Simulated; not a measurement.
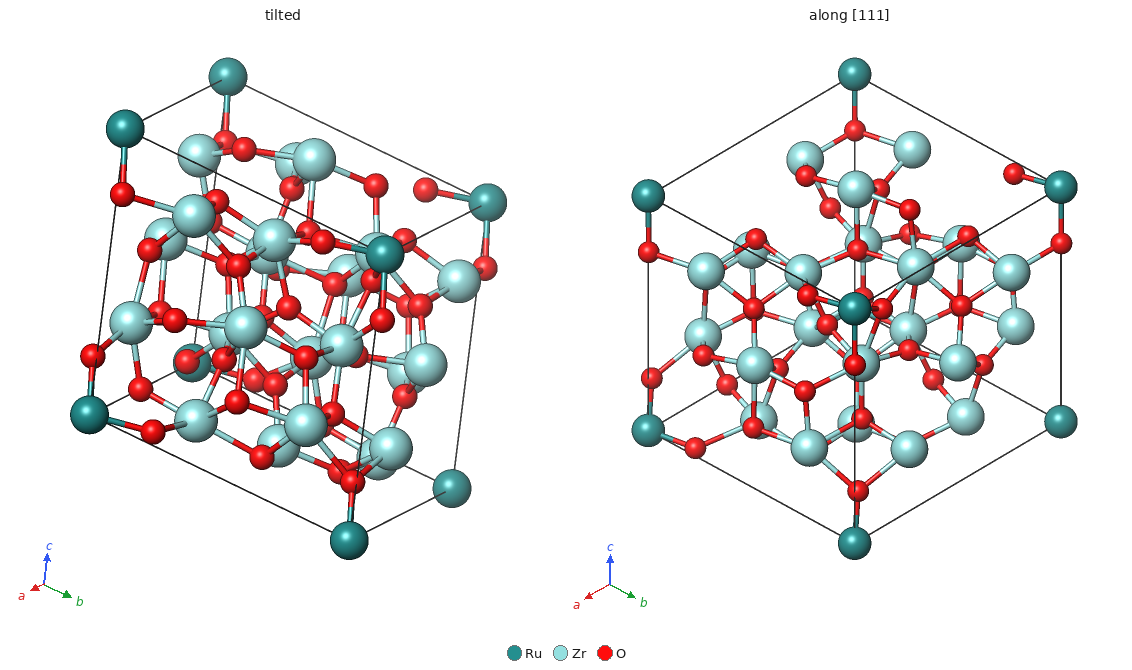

A ball-and-stick rendering, viewed slightly off an axis and along [111]. The outline marks the simulation cell.

Describe the crystal.

Composition: Zr15RuO32. The space group is P1: only translations remain. The cell has 48 atoms, namely 15 Zr, 1 Ru, 32 O.

The model was built from a structure listed in the Materials Project, repeated into a supercell with a point defect put in. The atoms were relaxed in a fixed cell with DFT PBE, scalar-relativistic, plane waves, PAW.

Run time: a run of the PBE relaxation behind this (48 atoms in its input) took 2.3 min of wall time on 4 threads of Arm Neoverse V2, with a peak memory of 3 GiB. The host was shared, and the program was a development build.
